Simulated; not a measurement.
# Magnetic order in a calculation of KFeO₂

KFeO₂, monoclinic, space group C2/m (No. 12). Collinear spins, PBEsol. Arrows show the moments; their direction in space is only a way to draw them. Other atoms are drawn small. Thin lines mark a cell that repeats in the calculation.

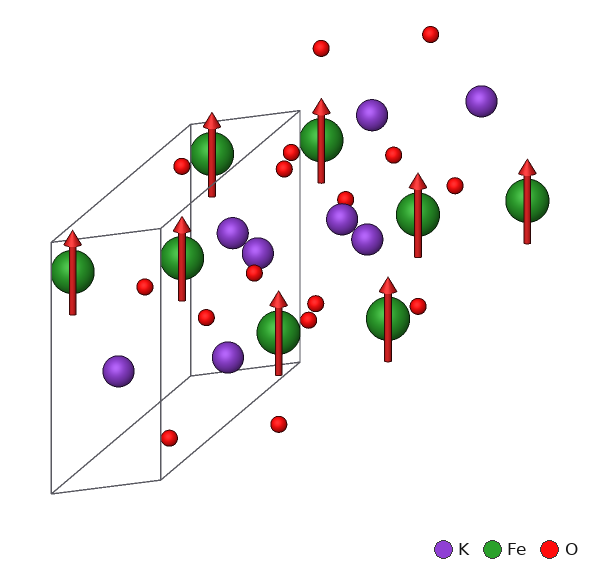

The Fe atoms carry 3.46 μB each, as the program attributes them to the atoms. Weaker moments, up to 0.42 μB on O, have no arrow. All Fe moments point the same way: the order is ferromagnetic. Without a Hubbard U, PBEsol tends to make the moments of such a compound too small and may leave it a metal where the real one insulates. One run doesn't tell whether another order has a lower energy.

Measured cost: 55 s on 4 threads of Arm Neoverse V2, shared host (SCF, PBEsol, spin-polarised, KFeO2, 8 atoms, k-mesh 10×10×6, cutoff 420 eV).
